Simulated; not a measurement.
**GaCuSe2 (I-42d): G0W0 under other settings**

A base run on GaCuSe2 (I-42d), then changed inputs.

Method: G0W0 on PBE, plane waves, PAW; PAW set soft_1.

In doubt: one-shot GW on d or f shells is unsure, so the values of those runs are not to be relied on.

### Step 1. Set-up

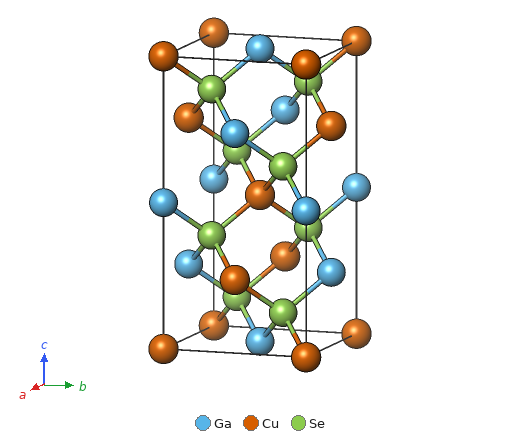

The cell as given, slightly off an axis (gallium blue, copper orange, selenium green). This picture shows the conventional cell, with its axes. Bonds to atoms that aren't drawn are left out. Some periodic images of atoms are drawn too.

The cell and positions come from the Crystallography Open Database and are kept as given unless a step says otherwise.

### Step 2. The base run: 4×4×4 mesh, 395 empty bands, screening to 100 eV, PAW set soft_1 files

Now the one-shot GW correction: screening in the RPA, then the self-energy of the levels asked for. This step takes PAW set soft_1 files.

The input, input.yaml:

```yaml
crystal:
  lattice:
    - [-2.80955, 2.80955, 5.513]
    - [2.80955, -2.80955, 5.513]
    - [2.80955, 2.80955, -5.513]
  atoms:
    - { symbol: Ga, position: [0.5, 0.5, 0.0] }
    - { symbol: Ga, position: [0.25, 0.75, 0.5] }
    - { symbol: Cu, position: [0.0, 0.0, 0.0] }
    - { symbol: Cu, position: [0.75, 0.25, 0.5] }
    - { symbol: Se, position: [0.375, 0.37562, 0.50062] }
    - { symbol: Se, position: [0.62438, 0.125, 0.99938] }
    - { symbol: Se, position: [0.875, 0.87438, 0.49938] }
    - { symbol: Se, position: [0.12562, 0.625, 0.00062] }
kpoints:
  mp_grid: { grid: [4, 4, 4] }
hamiltonian:
  xc: pbe
  pseudopotentials: { kind: paw, paw: { folder: soft_1 } }
scf:
  occupations: { method: fixed }
gw:
  n_empty_bands: 395
  ecut_chi: 100
  qp_bands: [v2, c2]
  qp_kpoints: band_edges
  screening: { model: contour_deformation }
```

Launch:

```sh
dft run input.yaml --threads 2 --pin off --max-ram 92160MiB --backend cuda --events-out ev --progress --plain --runs-dir out --devices 1 --max-vram 13GiB
```

Numbers of over 12 decimals in the logs are rounded to 6 here.

Output:

```text
GPUs: using 1 of 1 available (devices: 1).
Engine: dft, x86_64-unknown-linux-gnu
Pseudopotentials: kind: paw
Pseudopotential: Ga, paw, valence charge 13, recommended cutoff 420 eV (normal), soft_1/Ga.paw
Pseudopotential: Cu, paw, valence charge 19, recommended cutoff 420 eV (normal), soft_1/Cu.paw
Pseudopotential: Se, paw, valence charge 16, recommended cutoff 420 eV (normal), soft_1/Se.paw
Functional definition: PBE
  parameter kappa = 0.804
  parameter beta = 0.066725
  exchange = pbe_x(kappa = kappa, mu = beta*pi^2/3)
  correlation = pbe_c(beta = beta)
device memory: the entry about to start is reckoned to put 3.1 GiB on a device that reports 53.8 GiB free (of which the cap on the GPU budget leaves the run 13.0 GiB)
GPU FFT provider: cuFFT
GPU libraries: cuBLAS 13.8.2, cuFFT 12.4.0, cuSOLVER 12.3.4
Crystal: 8 atoms, lattice volume = 174.069 Å³
Basis set: ecut = 420 eV, 3451 PW (Γ)
Bands: 77, of which v1, the nominal top of the filled ones, is band 64 counted from 1 (63 counted from 0)
Symmetry: 8 space group operations
Space group: I-42d (ITA 122), of the structure as read, at distance tolerance 5.6e-5 Å
k-points: 13 of 64 (time reversal used)
Non-local potential: Ga, projectors of the file, l = 0: 2, l = 1: 2, l = 2: 3, l = 3: 1
Non-local potential: Cu, projectors of the file, l = 0: 3, l = 1: 2, l = 2: 3, l = 3: 1
Non-local potential: Se, projectors of the file, l = 0: 2, l = 1: 2, l = 2: 3, l = 3: 1
PAW form: soft (Blöchl's): semilocal exchange-correlation on the pseudo side does not see the compensation charge
PAW one-centre angular grid: Ga, 590 points (default); XC on 64 Gauss nodes
PAW one-centre angular grid: Cu, 590 points (default); XC on 64 Gauss nodes
PAW one-centre angular grid: Se, 590 points (default); XC on 64 Gauss nodes
Initial density: superposition of atomic densities (chi_scale 0.1, normalization cell, long waves kept (reshape's long-wave potential 0.00 eV rms))
Initial wavefunctions: pseudopotential atomic-orbital guess
GPU buffer pool allocated for 110592 grid points (all kernels)
GPU transforms: local potential and band sums: pruned to the plane-wave sphere, on 45×45×45
Functional: x = pbe(κ = 0.804, μ = 0.219515), c = pbe(β = 0.066725)
SCF iter   1: F=—  HF=-42697.620019 eV  |F-HF|=—  |Δ(HF+E_count)|=         —  Δρ=5.71e-2  dr2=4.13e0  ethr=3.10e-3  ⟨swp⟩=4.5  Hψ=2816  notcnv=0  defer=131
preconditioner: auto → Resta (q_TF=auto, 2.592 Å⁻¹)  ε∞=4.4  [insulator: Δε(μ)=0.558 eV  Ē_g=12.923 eV  n_scr=60 (ndim 8)  ℏωp=23.9 eV  f_vac=0.054  ε∞_Penn≈4.4]
SCF iter   2: F=—  HF=-42696.890323 eV  |F-HF|=—  |Δ(HF+E_count)|=   7.30e-1  Δρ=4.55e-2  dr2=1.93e0  ethr=3.10e-3  ⟨swp⟩=2.5  Hψ=1710  notcnv=0  defer=102
[...]
E_xc         = -603.508695
  E_vxc        = -649.684831  (∫ρ·V_xc dr)
  E_paw        = -16145.337737  (= ΣΔE_a)
  E_vpaw       = -3070.296283  (= ΣTr[D̂ρ^β])
  E_aug_tail   = 0.000064  (compensation charges beyond the density's cutoff)
  E_ewald      = -14336.105182
  E_smearing   = -0.000000  (= −TS)
  E_closure    = -0.000000  (closes the sum)
  Σ components = -42696.497043   (vs F -42696.497043, Δ=0.00e0)
--- Band table (eV; the first three rows and the last of 13) ---
  k-point 0: bands = [... 60 lower, 7.0124, 8.4122, 8.4122, 8.5406, 8.7722, 10.4455, 10.8138, 12.5284, ... 9 higher]
  k-point 1: bands = [... 60 lower, 7.2481, 7.3059, 7.9141, 8.2571, 10.2364, 10.7663, 11.7446, 12.1273, ... 9 higher]
  k-point 2: bands = [... 60 lower, 7.7229, 7.7229, 8.0399, 8.0399, 9.7272, 9.7272, 11.8613, 11.8613, ... 9 higher]
  k-point 12: bands = [... 60 lower, 7.3137, 7.3137, 7.6311, 7.6311, 10.4165, 10.4165, 10.5009, 10.5009, ... 9 higher]
--- G₀W₀: contour deformation, 9 samples at zero and on the imaginary axis and 2 off it, 64 q-points, 395 empty bands' worth ---
  eigenvalues of the whole cell's RPA ε∞ on this k-mesh (on a slab, of 1 + 4πα/V) = 45.6866, 45.6866, 136.0800; static W/v taken at q = 0 is 0.015307
  bands read: the sum over 459 bands ends inside a degenerate multiplet in 4 slots, whose members it reads at an even weight; the widest, k=2: bands 459 to 460 (counted from 1) at 1/2 each
  gw.qp_kpoints: band_edges: 8 of 13 stored k-points solved, in 1 pass; an edge of the gap read off the rows below is read off those points alone
    valence top: of the k-points left out ik 8 came nearest to being solved in a further pass, in band 64 (counted from 1, as in the quasiparticle table): it holds the edge there only if its correction is more favourable than any solved in that band by at least 0.520 eV; those differ by 0.032 eV
    conduction bottom: of the k-points left out ik 7 came nearest to being solved in a further pass, in band 66 (counted from 1, as in the quasiparticle table): it holds the edge there only if its correction is more favourable than any solved in that band by at least 1.112 eV; those differ by 0.278 eV
    ik  band        ε_KS         Σx   Σc(E_QP)       V_xc       Z   E_QP_lin       E_QP  E_QP is
     0    63      8.4122   -31.2546     4.5445   -26.4129  0.6676     8.1008     8.1150  root
     0    64      8.5406   -31.6903     4.6451   -26.7508  0.6667     8.2323     8.2461  root
     0    65      8.7722   -11.1930    -3.4300   -14.8921  0.7271     9.0523     9.0413  root
     0    66     10.4455    -9.6136    -3.3067   -12.9033  0.7259    10.4286    10.4285  root
     1    63      7.9141   -33.9367     5.7697   -27.8557  0.6431     7.5862     7.6028  root
     1    64      8.2571   -31.5614     4.8009   -26.4489  0.6629     7.9293     7.9455  root
     1    65     10.2364   -12.5252    -3.4395   -16.2324  0.7114    10.5152    10.5041  root
     1    66     10.7663   -11.7510    -3.4888   -15.4295  0.7128    10.9612    10.9560  root
[...]
12    63      7.6311   -35.1890     6.2421   -28.6278  0.6346     7.2942     7.3119  root
    12    64      7.6311   -35.1890     6.2421   -28.6278  0.6346     7.2942     7.3119  root
    12    65     10.4165   -13.6609    -3.0825   -16.9469  0.7096    10.6260    10.6200  root
    12    66     10.4165   -13.6609    -3.0825   -16.9469  0.7096    10.6260    10.6200  root
[key lines of the parts left out:]
SCF converged after 11 iterations
Free energy (F): -42696.497043 eV
Fermi energy:    8.540614 eV
```

It took 51 s on 1 × NVIDIA H100 80GB HBM3 (shared by 6 runs) with 2 threads of AMD EPYC 7R13 (Zen 3), shared host; peak memory 2 GiB.

This step gave:

| Item | Value |
| --- | --- |
| bands summed | 459 |
| RPA ε∞ on this mesh (eigenvalues) | 45.69, 45.69, 136.1 |
| plane waves in the screening matrix | 405 |
| q-points in the mesh | 64 |
| G0W0 gap on the mesh | 0.7952 eV |
| k of the valence top | 0, 0, 0 |
| k of the conduction bottom | 0, 0, 0 |
| starting gap on the mesh | 0.2316 eV |
| Z at the valence top | 0.6667 |
| Z at the conduction bottom | 0.7271 |
| least direct G0W0 gap on the computed points | 0.7952 eV |

The gap on the mesh goes from 0.23 eV to 0.80 eV, a correction of +0.56 eV. Between the two edge states, bare exchange in place of the xc potential would open the gap by 8.64 eV, and correlation takes back 8.08 eV.

### Step 3. Variant: low screening cutoff

Changes to input.yaml since step 2:

```diff
@@ -22,4 +22,4 @@
 gw:
-  n_empty_bands: 395
-  ecut_chi: 100
+  n_empty_bands: 519
+  ecut_chi: 40
   qp_bands: [v2, c2]
```

Output:

```text
GPUs: using 1 of 1 available (devices: 1).
[...]
GPU FFT provider: cuFFT
GPU libraries: cuBLAS 13.8.2, cuFFT 12.4.0, cuSOLVER 12.3.4
Crystal: 8 atoms, lattice volume = 174.069 Å³
Basis set: ecut = 420 eV, 3451 PW (Γ)
Bands: 77, of which v1, the nominal top of the filled ones, is band 64 counted from 1 (63 counted from 0)
Symmetry: 8 space group operations
[...]
k-points: 13 of 64 (time reversal used)
[...]
GPU buffer pool allocated for 110592 grid points (all kernels)
[...]
SCF iter   1: F=—  HF=-42697.620019 eV  |F-HF|=—  |Δ(HF+E_count)|=         —  Δρ=5.71e-2  dr2=4.13e0  ethr=3.10e-3  ⟨swp⟩=4.5  Hψ=2816  notcnv=0  defer=131
[...]
SCF iter  11: F=-42696.497043 eV  HF=-42696.497043 eV  |F-HF|=3.20e-9  |Δ(HF+E_count)|=   2.46e-7  Δρ=2.39e-6  dr2=7.70e-9  ethr=7.81e-11  ⟨swp⟩=9.2  Hψ=4028  notcnv=0
SCF 1 converged in 11 iterations: F = -42696.497043 eV  dr2 = 7.70e-9
[...]
NSCF: frozen V_eff on 13 k-points
[...]
G₀W₀ screening: q 1/13
[... further progress lines ...]
[...]
SCF converged after 11 iterations
Free energy (F): -42696.497043 eV
[...]
Internal energy: -42696.497043 eV  (E = F + TS)
E sigma→0 (E₀):  -42696.497043 eV
Fermi energy:    8.540614 eV
[...]
--- Band table (eV; the first three rows and the last of 13) ---
  k-point 0: bands = [... 60 lower, 7.0124, 8.4122, 8.4122, 8.5406, 8.7722, 10.4455, 10.8138, 12.5284, ... 9 higher]
[...]
0    66     10.4455    -9.6136    -3.3870   -12.9033  0.7296    10.3492    10.3482  root
     1    63      7.9141   -33.9367     5.1455   -27.8557  0.6556     7.1471     6.9786  root ?
     1    64      8.2571   -31.5614     4.5724   -26.4489  0.6751     7.6229     7.7169  root ?
     1    65     10.2364   -12.5252    -3.3086   -16.2324  0.7181    10.6688    10.6349  root
     1    66     10.7663   -11.7510    -3.4576   -15.4295  0.7185    10.9953    10.9872  root
     2    63      8.0399   -32.9894     4.8652   -27.2276  0.6645     7.3247     7.1434  root ?
     2    64      8.0399   -32.9894     4.8652   -27.2276  0.6645     7.3247     7.1434  root ?
     2    65      9.7272   -11.7101    -3.3330   -15.3824  0.7257    10.0874    10.0665  root
     2    66      9.7272   -11.7101    -3.3330   -15.3824  0.7257    10.0874    10.0665  root
     3    63      7.9288   -32.3158     4.6294   -26.8281  0.6651     7.2518     7.0705  root ?
     3    64      8.3001   -31.9960     4.3956   -26.7632  0.6729     7.6445     7.4629  root ?
     3    65     10.1435   -13.1870    -3.0889   -16.6471  0.7190    10.5418    10.5146  root
     3    66     11.0993   -12.1066    -3.5776   -15.9838  0.7125    11.4141    11.3989  root
[...]
11    63      7.6544   -34.6201     5.3834   -28.3067  0.6486     6.8895     6.7244  root ?
    11    64      7.6544   -34.6201     5.3834   -28.3067  0.6486     6.8895     6.7244  root ?
    11    65     10.4594   -12.3225    -3.4100   -16.1021  0.7179    10.8560    10.8289  root
    11    66     10.4594   -12.3225    -3.4100   -16.1021  0.7179    10.8560    10.8289  root
    12    63      7.6311   -35.1890     5.6085   -28.6278  0.6472     6.8388     6.6784  root ?
    12    64      7.6311   -35.1890     5.6085   -28.6278  0.6472     6.8388     6.6784  root ?
    12    65     10.4165   -13.6609    -3.0730   -16.9469  0.7164    10.6365    10.6296  root
    12    66     10.4165   -13.6609    -3.0730   -16.9469  0.7164    10.6365    10.6296  root
```

Elapsed: 64 s, on 1 × NVIDIA H100 80GB HBM3 (shared by 6 runs) with 2 threads; peak memory 1.9 GiB; 91 s of CPU time.

Against the base:

```tsv
setting	base	variant
empty bands	395	519
screening cutoff (eV)	100	40
```

```tsv
quantity	variant	base
starting gap on the mesh	0.232	0.232
G0W0 gap on the mesh	1.148	0.795
least direct G0W0 gap on the computed points	1.148	0.795
Z at the valence top	0.679	0.667
Z at the conduction bottom	0.733	0.727
```

### Step 4. Summary of results

| Property | Result |
| --- | --- |
| base | 0.80 eV, 51 s |
| low screening cutoff | 1.15 eV, 64 s |

**Reading.** Low screening cutoff: the gap moves by +0.35 eV; such settings are too crude to quote. The variant differs from the base in empty bands and screening cutoff together, so the change can't be laid to one of them. All runs here use a coarse mesh and modest cutoffs; they test settings and are not final values. The 4×4×4 mesh is coarse for this cell (its supercell is 27 Å along the shortest edge). The RPA ε∞ on it, from the PBE start, is 45.69 and 136.08; such meshes misread the long-range screening, most where the gap is narrow. The RPA ε∞ on this mesh reaches over 25; with a narrow direct gap a coarse mesh can overstate it, and the correction is then too small. A d shell, filled or nearly so, lies near the gap. One-shot GW converges very slowly in bands there, not always from below, and on a semilocal start the gap tends to come out low; starts rich in exact exchange can overshoot instead. The many-body steps are scalar-relativistic: spin-orbit coupling is not in them.

[Paths, hosts, dates, memory and timing lines, banners, echoed tables and standing remarks are left out of the program output.]

[Logs are printed without paths, hosts, clocks, repeated set-up lines and the standing remarks that a program may print on its own settings, such as how far it seeks lower states.]

[Runs of the session that timed out or met a known fault of the program may be left out.]

[Cells called generated may have been cut or substituted from an entry of the Crystallography Open Database or the Materials Project.]

[Hosts, paths, dates, database ids (printed as entryN), source tags and the programs' standing remarks are cut or masked in the printed files.]
